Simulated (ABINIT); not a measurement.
# Bands of NaMgF₃ along high-symmetry lines

NaMgF₃ in the cubic space group Pm3̄m, with a = 3.951 Å. The plot shows bands taken from an LDA calculation by ABINIT (a plane-wave cutoff of 1034 eV). Dots are the computed points. Zero is the top of the valence band.

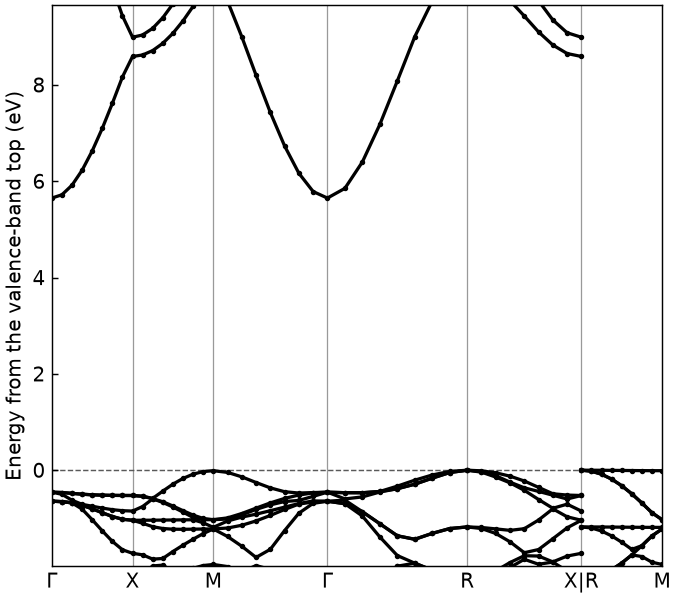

Along this path the valence-band top lies at R and the conduction-band bottom at Γ. That makes an indirect gap of 5.65 eV. Vertical transitions start at 6.11 eV, at Γ. Another maximum, at M, lies only 10 meV lower. LDA as a rule gives too small a gap, so the measured one is probably larger. Whether NaMgF₃ takes this structure at room conditions isn't tested here.

Wall times in the study that this comes from, which may hold more runs than are used here (ABINIT, LDA, NaMgF3, 5 atoms, cutoff 38 Ha), all on 4 MPI ranks of Arm Neoverse V2, shared host:

| run | k-mesh | wall time |
| --- | --- | --- |
| SCF | 6×6×6 | 24 s |
| bands | – | 25 s |

Each time is that of one step. Some steps read the files of earlier runs, which need not all be listed here.
